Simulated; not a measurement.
System: ZrSeS, space group P3m1 (No. 156).

Input of the run:
```
crystal:
  lattice:
    - [3.7307705675, 0.0, 0.0]
    - [-1.8653852837, 3.2309420872, 0.0]
    - [0.0, 0.0, 6.0270398201]
  atoms:
    - { symbol: Zr, position: [0.6666666667, 0.3333333333, 0.0127782269] }
    - { symbol: Se, position: [0.3333333333, 0.6666666667, 0.7440943552] }
    - { symbol: S, position: [0.0, 0.0, 0.2431274279] }
kpoints:
  mp_grid: { grid: [6, 6, 4] }
hamiltonian:
  xc: pbe
scf:
  occupations: { method: fixed }
dielectric: {}
```

Command:
```bash
dft run input.yaml --threads 2 --pin off --max-ram 2211MiB --backend cpu --events-out ev --progress --plain --runs-dir out
```

Calculation: Born effective charges by linear response at the zone centre, in units of the proton charge, Cartesian axes of the given cell; DFT, PBE, plane waves, PAW. Level: PBE, no spin polarisation.

periodic directions 3; potentials PAW; wave cutoff 420 eV; k mesh 6×6×4.

What does the calculation give for the mean Born effective charge of each atom? The cases: Zr; Se; S.

The largest in size is that of Zr, 5.40 e, and the charges add up to 0.00 e. Zr is the most anisotropic: its diagonal components run from 1.80 to 7.20 e.

```tsv
atom	mean Born effective charge (e)	Born charge xx (e)	Born charge zz (e)
Zr	5.40	7.199	1.800
Se	-2.55	-3.457	-0.747
S	-2.85	-3.742	-1.053
```

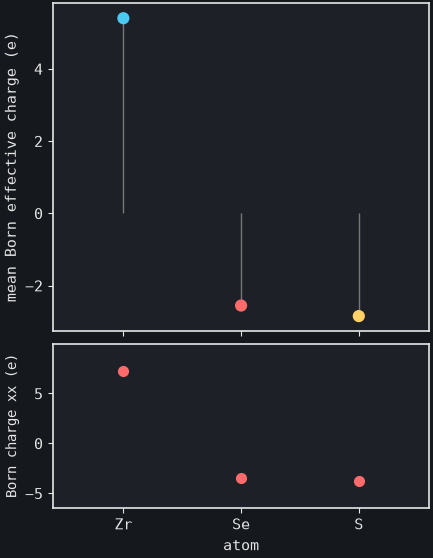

The run behind this (3 atoms in its input) took 2.1 min of wall time on 2 threads of Arm Neoverse V2, with a peak memory of 1.9 GiB. The host was shared, and the program was a development build.
